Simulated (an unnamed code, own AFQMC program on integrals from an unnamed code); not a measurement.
# BSiH2 (doublet): AFQMC on the coupled-cluster ladder at scale of all distances = 1.783, cc-pVDZ, part 2 of 2

unnamed code, Gaussian basis, and an in-house AFQMC program on its integrals; all values are calculated; cc-pVDZ, frozen cores.

### 12 CCSD(T) on ROHF

Contents of in.yaml:

```yaml
crystal:
  periodic: [false, false, false]
  atoms:
    - {symbol: Si, position_ang: [-0.151557, 0.000001, 0.881315]}
    - {symbol: B, position_ang: [0.157747, -0.000002, -2.588660]}
    - {symbol: H, position_ang: [1.265527, -2.151792, 1.604175]}
    - {symbol: H, position_ang: [1.265529, 2.151794, 1.604172]}
basis:
  gaussian: {orbitals: cc-pVDZ}
magnetization: {spin_polarized: false, initial_magnetization: 1}
correlation: {method: ccsd_t, electrons: outside_noble_gas, hamiltonian_folder: ham}
```

Command:

```bash
$ dft run in.yaml --threads 1 --pin off --events-out ev --progress --plain --max-ram 1382MiB
```

The program printed, shortened:

```text
Functional definition: HF
  name "HF"
  cite "Fock, Z. Phys. 61, 126 (1930) doi:10.1007/BF01340294"
  parent pbe
[...]
406 factors; integrals over basis functions are off by at most 6.6e-4 eV
[...]
mean field -8553.09932132 eV, -314.3206025597 hartree, gradient 2.6e-6 eV, S^2 0.750000; 15 other end points of the search recorded, 0 dependent functions left out
[...]
determinant -8553.09932132 eV, -314.3206025597 hartree, with singles and doubles -8559.36309962 eV, -314.5507921664 hartree
determinant -8552.82150324 eV, -314.3103929335 hartree, with singles and doubles -8559.13847067 eV, -314.5425372046 hartree
determinant -8552.82044274 eV, -314.3103539606 hartree, with singles and doubles -8559.13990742 eV, -314.5425900043 hartree
determinant -8550.86657312 eV, -314.2385505768 hartree, with singles and doubles -8557.65341249 eV, -314.4879623233 hartree
determinant -8553.09932132 eV, -314.3206025597 hartree, with singles and doubles -8559.36355742 eV, -314.5508089902 hartree
determinant -8552.82150324 eV, -314.3103929335 hartree, with singles and doubles -8559.13489982 eV, -314.5424059785 hartree
determinant -8552.82044274 eV, -314.3103539606 hartree, with singles and doubles -8559.13681262 eV, -314.5424762725 hartree
unrestricted determinant -8555.21511590 eV, -314.3983565764 hartree, S^2 2.3722
6 core orbitals not correlated: weight in the atoms' cores, before any rotation towards them, 1.000 or more for the frozen orbitals, at most 0.000 for the correlated occupied ones
reference -8553.09932132 eV, -314.3206025597 hartree; 5, 4 occupied and 31, 32 virtual orbitals, 406 factors
second order -4.05679211 eV of doubles, -0.05755769 eV of singles
cycle   1  -6.26423416 eV  change    1.9e-6 eV  update   7.4e-6
perturbative correction -0.31770896 eV, -0.0116755890 hartree
Total energy: -8559.68126444 eV, -314.5624845079 hartree
```

It took 6.5 s on 1 thread of Arm Neoverse V2, shared host.

From the report: correlation -6.5819 eV; T1 0.057; largest double amplitude 0.17.

This run also writes the integrals to the folder ham.

### 13 CCSDT(Q) on ROHF

Edit in.yaml of step 12 so:

```diff
@@ -10,2 +10,2 @@
 magnetization: {spin_polarized: false, initial_magnetization: 1}
-correlation: {method: ccsd_t, electrons: outside_noble_gas, hamiltonian_folder: ham}
+correlation: {method: ccsdt_q, electrons: outside_noble_gas}
```

The command is unchanged.

The program printed, shortened:

```text
Functional definition: HF
  name "HF"
  cite "Fock, Z. Phys. 61, 126 (1930) doi:10.1007/BF01340294"
  parent pbe
[...]
756 factors; integrals over basis functions are off by at most 1.6e-7 eV
[...]
mean field -8553.09932379 eV, -314.3206026503 hartree, gradient 9.7e-6 eV, S^2 0.750000; 15 other end points of the search recorded, 0 dependent functions left out
[...]
determinant -8553.09932379 eV, -314.3206026503 hartree, with singles and doubles -8559.36313369 eV, -314.5507934184 hartree
determinant -8552.82151420 eV, -314.3103933360 hartree, with singles and doubles -8559.13851064 eV, -314.5425386737 hartree
determinant -8552.82045546 eV, -314.3103544281 hartree, with singles and doubles -8559.13995186 eV, -314.5425916375 hartree
determinant -8550.86658971 eV, -314.2385511864 hartree, with singles and doubles -8557.65345485 eV, -314.4879638799 hartree
determinant -8553.09932379 eV, -314.3206026503 hartree, with singles and doubles -8559.36359482 eV, -314.5508103644 hartree
determinant -8552.82151420 eV, -314.3103933360 hartree, with singles and doubles -8559.13493941 eV, -314.5424074334 hartree
determinant -8552.82045546 eV, -314.3103544281 hartree, with singles and doubles -8559.13685964 eV, -314.5424780003 hartree
unrestricted determinant -8555.21514633 eV, -314.3983576944 hartree, S^2 2.3722
6 core orbitals not correlated: weight in the atoms' cores, before any rotation towards them, 1.000 or more for the frozen orbitals, at most 0.000 for the correlated occupied ones
reference -8553.09932379 eV, -314.3206026503 hartree; 5, 4 occupied and 31, 32 virtual orbitals, 756 factors
second order -4.05689379 eV of doubles, -0.05755785 eV of singles
cycle   1  -5.17176145 eV  change    -1.1e0 eV  update   1.7e-1
[...]
cycle  48  -6.66105695 eV  change   -4.9e-8 eV  update   1.1e-6
perturbative correction 0.00176142 eV, 0.0000647309 hartree
Total energy: -8559.75861933 eV, -314.5653272475 hartree
```

Wall time 26 s (1 thread of Arm Neoverse V2, shared host); peak memory 0.29 GiB.

From the report: correlation -6.6593 eV; T1 0.062; largest double amplitude 0.21.

### 14 Phaseless AFQMC, CISD trial on ROHF

It reads the integrals that the CCSD(T) run on this determinant wrote.

Command:

```bash
$ afqmc ham --method phaseless --trial cisd --walkers 60 --populations 1 --least-time 40 --time-step 0.005 --steps-per-block 50 --equilibration-blocks 40 --max-blocks 300 --target-error 0.00072 --factor-cut 1e-05 --start spin_pure --seed 3880 --release-times 0.24,0.51,0.99,1.62,2.4 --release-step 0.03 --release-every 4 --taylor-order 6
```

The program printed:

```text
orbitals 36  electrons 5 4  factors 224 of 406
reference energy -314.32060256 Eh
CCSD correlation -0.23020556 Eh in 30 cycles, weight of the determinant in the CISD state 0.6783
energy of the start -314.550808 Eh
 block  time / (1/Eh)  mean weight  energy / Eh
     1     0.250  1.0001  -314.545237
     2     0.500  0.9986  -314.544126
     3     0.750  1.0010  -314.543828
     4     1.000  1.0003  -314.544484
     5     1.250  0.9996  -314.545816
     6     1.500  0.9996  -314.547136
     7     1.750  1.0012  -314.550004
     8     2.000  0.9991  -314.546881
     9     2.250  1.0003  -314.548994
    10     2.500  0.9994  -314.550914
    17     4.250  1.0005  -314.560471
    25     6.250  1.0010  -314.568614
    33     8.250  1.0010  -314.569965
    41    10.250  0.9985  -314.569991
    49    12.250  1.0009  -314.551245
    57    14.250  1.0013  -314.557522
    65    16.250  1.0004  -314.553848
    73    18.250  1.0002  -314.549238
    81    20.250  0.9997  -314.568272
    89    22.250  0.9994  -314.544834
    97    24.250  0.9990  -314.586510
   105    26.250  1.0000  -314.553147
   113    28.250  0.9990  -314.555133
   121    30.250  0.9998  -314.548945
   129    32.250  0.9998  -314.551377
   137    34.250  0.9983  -314.577032
   145    36.250  1.0016  -314.557576
   153    38.250  1.0008  -314.559690
   161    40.250  0.9998  -314.560326
   169    42.250  1.0016  -314.549908
   177    44.250  1.0032  -314.547808
   185    46.250  1.0005  -314.549280
   193    48.250  1.0003  -314.558122
   201    50.250  0.9995  -314.554569
   209    52.250  1.0043  -314.552675
   217    54.250  0.9986  -314.568243
   225    56.250  0.9998  -314.553852
   233    58.250  0.9996  -314.552817
   241    60.250  0.9984  -314.547105
   249    62.250  0.9999  -314.556749
   257    64.250  1.0018  -314.560214
   265    66.250  0.9999  -314.557466
   273    68.250  0.9998  -314.560634
   281    70.250  1.0025  -314.565221
   289    72.250  1.0007  -314.545711
   297    74.250  1.0013  -314.547212
   305    76.250  1.0005  -314.554079
   313    78.250  1.0007  -314.551676
   321    80.250  0.9989  -314.561872
   329    82.250  1.0007  -314.574922
   337    84.250  1.0003  -314.569731
blocks merged  error / Eh  count
     1  0.000530  300
     2  0.000661  150
     4  0.000833  75
     8  0.001038  37
    16  0.001195  18
    32  0.000964  9
released: time / (1/Eh)  energy / Eh  error  mean overlap
  0.24  -314.558179  0.001000  1.0005
  0.51  -314.557461  0.000942  1.0059
  0.99  -314.557849  0.001063  1.0113
  1.62  -314.559445  0.001293  1.0112
  2.40  -314.562419  0.001868  1.0052
energy -314.557592 +/- 0.001195 Eh
```

Hardware: 1 thread of Arm Neoverse V2, shared host.

Energy -8559.5481 ± 0.0325 eV. Caveats: constraint bias not in the error; error above the target.

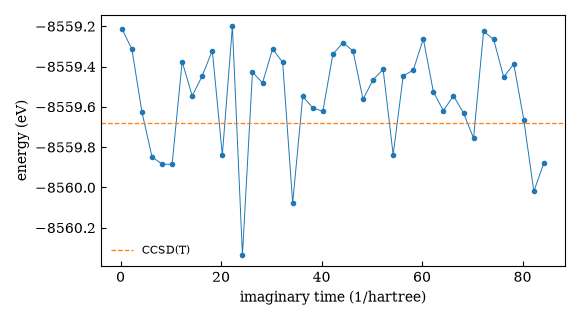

Block energies along the walk.

### 15 Phaseless AFQMC, single-determinant trial on ROHF

It reads the integrals that the CCSD(T) run on this determinant wrote.

Command:

```bash
$ afqmc ham --method phaseless --trial hf --walkers 120 --populations 1 --least-time 40 --time-step 0.005 --steps-per-block 20 --equilibration-blocks 160 --max-blocks 600 --target-error 0.00216 --factor-cut 1e-05 --start spin_pure --seed 7689 --taylor-order 6
```

The program printed:

```text
orbitals 36  electrons 5 4  factors 224 of 406
reference energy -314.32060256 Eh
CCSD correlation -0.23020556 Eh in 30 cycles, weight of the determinant in the CISD state 0.6783
energy of the start -314.320603 Eh
 block  time / (1/Eh)  mean weight  energy / Eh
     1     0.100  1.0010  -314.342349
     2     0.200  1.0003  -314.363287
     3     0.300  0.9993  -314.378413
     4     0.400  0.9999  -314.397389
     5     0.500  0.9997  -314.409944
     6     0.600  0.9997  -314.417373
     7     0.700  1.0009  -314.424264
     8     0.800  1.0004  -314.431099
     9     0.900  1.0005  -314.440152
    10     1.000  1.0002  -314.444596
    20     2.000  1.0007  -314.486610
    39     3.900  0.9989  -314.522271
    58     5.800  1.0000  -314.526415
    77     7.700  1.0009  -314.525522
    96     9.600  1.0006  -314.507080
   115    11.500  1.0000  -314.537446
   134    13.400  1.0002  -314.561252
   153    15.300  0.9996  -314.542584
   172    17.200  1.0004  -314.529655
   191    19.100  1.0007  -314.551208
   210    21.000  1.0010  -314.526393
   229    22.900  0.9989  -314.496269
   248    24.800  1.0006  -314.540181
   267    26.700  0.9985  -314.531207
   286    28.600  1.0023  -314.550823
   305    30.500  1.0001  -314.538089
   324    32.400  0.9981  -314.552089
   343    34.300  1.0012  -314.561621
   362    36.200  1.0002  -314.551804
   381    38.100  1.0005  -314.569720
   400    40.000  1.0002  -314.533404
   419    41.900  1.0015  -314.587395
   438    43.800  1.0016  -314.540304
   457    45.700  0.9990  -314.544782
   476    47.600  0.9984  -314.564190
   495    49.500  1.0001  -314.536711
   514    51.400  1.0015  -314.561582
   533    53.300  1.0021  -314.562059
   552    55.200  1.0015  -314.565230
   571    57.100  0.9994  -314.536155
   590    59.000  0.9983  -314.558656
   609    60.900  1.0007  -314.569126
   628    62.800  0.9979  -314.522671
   647    64.700  1.0004  -314.548904
   666    66.600  1.0017  -314.520399
   685    68.500  1.0012  -314.525735
   704    70.400  1.0043  -314.597345
   723    72.300  1.0020  -314.518724
   742    74.200  1.0013  -314.531017
blocks merged  error / Eh  count
     1  0.001013  600
     2  0.001291  300
     4  0.001660  150
     8  0.002100  75
    16  0.002642  37
    32  0.003331  18
    64  0.004401  9
energy -314.540764 +/- 0.003331 Eh
```

Energy -8559.0902 ± 0.0906 eV. The run doesn't count as converged. Caveats: constraint bias not in the error; error not settled; error above the target. The error still grows with block length (0.0719 to 0.1198 eV), so the bar may be too small.

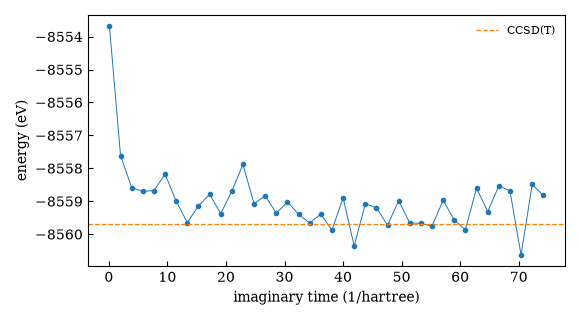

Block energies along the walk.

### 16 All levels side by side

On the UHF determinant, counted from CCSDT(Q) (a yardstick, not exact):

| level | energy (eV) | from CCSDT(Q) (meV) | statistical error (meV) |
| --- | --- | --- | --- |
| HF | -8554.9504 | +4893.6 |  |
| MP2 | -8557.3216 | +2522.4 |  |
| CCSD | -8559.2783 | +565.7 |  |
| CCSD(T) | -8559.5831 | +260.9 |  |
| CCSDT(Q) | -8559.8440 | 0.0 |  |
| Phaseless AFQMC, CISD trial, step 0.005, 60 walkers | -8559.5348 | +309.2 | 37.6 |
| Phaseless AFQMC, single-determinant trial, step 0.005, 120 walkers | -8559.6388 | +205.3 | 47.2 |

On the ROHF determinant, counted from CCSDT(Q) (a yardstick, not exact):

| level | energy (eV) | from CCSDT(Q) (meV) | statistical error (meV) |
| --- | --- | --- | --- |
| HF | -8553.0993 | +6659.3 |  |
| MP2 | -8557.2137 | +2544.9 |  |
| CCSD | -8559.3636 | +395.1 |  |
| CCSD(T) | -8559.6813 | +77.4 |  |
| CCSDT(Q) | -8559.7586 | 0.0 |  |
| Phaseless AFQMC, CISD trial, step 0.005, 60 walkers | -8559.5481 | +210.5 | 32.5 |

The functionals' totals stand on their own zeros and serve differences with other points: PBE -8569.022 eV; r2SCAN -8572.815 eV; PBE0 -8569.530 eV; B3LYP -8574.969 eV; wB97M-V -8572.718 eV; B2PLYP -8569.632 eV.

### 17 Outcome

This closing draws on all 2 parts.

| quantity | value |
| --- | --- |
| CCSD(T) on UHF from CCSDT(Q) | +260.9 meV |
| Phaseless AFQMC, CISD trial on UHF from CCSDT(Q) | +309.2 ± 37.6 meV |
| Phaseless AFQMC, single-determinant trial on UHF from CCSDT(Q) | +205.3 ± 47.2 meV |
| CCSD(T) on ROHF from CCSDT(Q) | +77.4 meV |
| Phaseless AFQMC, CISD trial on ROHF from CCSDT(Q) | +210.5 ± 32.5 meV |

**Reading.** On UHF the phaseless walk with the CISD trial lies +309.2 meV from CCSDT(Q), 8 times its error bar. On ROHF the phaseless walk with the CISD trial lies +210.5 meV from CCSDT(Q), 6 times its error bar. Error bars are statistical and leave out the constraint, the time step and what remains of the start.
